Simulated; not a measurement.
# Energy cuts through the bands of monolayer BiTeBr

A single sheet of BiTeBr, cut from the crystal (space group P3m1), with relaxed atoms (a = 4.200 Å in the plane). On the left, the states along lines of the zone; on the right, cuts at fixed wave vector, each scaled to its own maximum. Taken from a PBEsol calculation by the program (a plane-wave cutoff of 420 eV and 6 × 6 × 1 k-points). Zero is the highest filled state on the path.

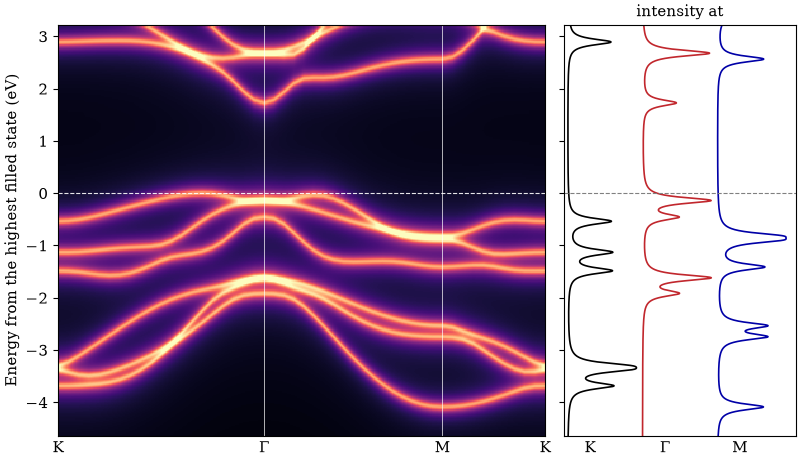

The highest filled state on the path lies between Γ and K, about 30 % of the way from Γ, the lowest empty one at Γ: an indirect gap of 1.73 eV, with 1.87 eV for the smallest vertical step, at Γ. The layer is polar: the vacuum levels on its two sides differ by 0.7 eV, and that field shifts the states of one face against those of the other. Read downwards, the filled peaks at M begin at −0.85, −0.87, −1.41 and −2.54 eV.

For this picture levels are drawn 140 meV wide (full width at half height), and joined by number between the computed points, so a crossing can look like a narrow gap; bright means much weight. Intensities here are pure spectral weight; light polarisation and matrix elements would change them. Photoemission itself sees only the part below zero. Gaps from this functional are too small as a rule. Spin–orbit coupling is left out; a second run with it takes the gap on the mesh from 1.78 to 0.86 eV.

Measured cost: 7.6 s on 8 threads of Arm Neoverse V1, shared host (SCF, states at listed k-points, fields at the nuclei and DOS, PBEsol, BiTeBr, 3 atoms, k-mesh 6×6×1, cutoff 420 eV).
